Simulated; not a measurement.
**Single-point calculation, with input and output: CH2AlB**

The run: single-point calculation of CH2AlB. Method and program: RKS PBE-D4/def2-TZVPP.

The geometry comes from this level: PBE0-D4/def2-TZVP.

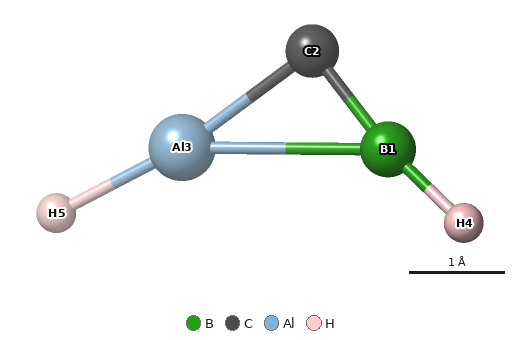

Fig. 1: The input geometry (ball-and-stick view, seen at a tilt; atoms are numbered from 1 in the order of the input). Sticks mark near contacts. Bond lengths as drawn: Al–B 2.35 Å, Al–C 1.77 Å, Al–H 1.57 Å, B–C 1.37 Å and B–H 1.18 Å.

**Input file**
```yaml
crystal:
  periodic: [false, false, false]
  atoms:
    - {symbol: B, position_ang: [-0.711326, -0.997492, 0.061845]}
    - {symbol: C, position_ang: [0.212175, -0.578793, 0.987141]}
    - {symbol: Al, position_ang: [0.716598, 0.868855, 0.093793]}
    - {symbol: H, position_ang: [-1.533269, -1.483853, -0.631222]}
    - {symbol: H, position_ang: [1.315822, 2.191283, -0.511558]}
basis:
  gaussian: {orbitals: def2-TZVPP}
hamiltonian: {xc: pbe, dispersion: d4}
```

Run as:
```bash
dft run in.yaml --threads 2 --pin off --events-out ev --progress --plain --max-ram 4352MiB
```

**The program's output**
```
Functional definition: PBE
  name "PBE"
  cite "Perdew, Burke & Ernzerhof, Phys. Rev. Lett. 77, 3865 (1996) doi:10.1103/PhysRevLett.77.3865"
  parent pbe
  parameter kappa = 0.804
  parameter beta = 0.06672455060314922
  exchange = pbe_x(kappa = kappa, mu = beta*pi^2/3)
  correlation = pbe_c(beta = beta)
736 factors; their error is unknown
mean field evaluation 1: about -8318.5298 eV, gradient 7.6e1 eV
mean field evaluation 2: about -8207.9130 eV, gradient 1.5e2 eV
mean field evaluation 4: about -8330.7560 eV, gradient 3.2e1 eV
mean field evaluation 8: about -8334.1935 eV, gradient 1.9e-1 eV
mean field evaluation 16: about -8334.1852 eV, gradient 2.7e-4 eV
mean field -8334.18523095 eV, -306.2756581236 hartree, gradient 7.7e-5 eV, S^2 0.000000; 0 other end points of the search recorded, 0 dependent functions left out
reference -8334.18527010 eV, -306.2756595625 hartree; 13, 13 occupied and 119, 119 virtual orbitals, 736 factors
Total energy: -8334.26067175 eV, -306.2784305222 hartree
```

**Key numbers**

- outcome: converged
- total energy: −8334.2607 eV
- mean-field energy: −8334.1853 eV
- dispersion energy: −0.0754 eV
- SCF solution under orbital rotations: stable
- hardware: 2 threads of Arm Neoverse V1, 95 GiB of memory available, shared host
- wall time: 1.1 s (CPU time 2 s)
- peak memory: 0.12 GiB
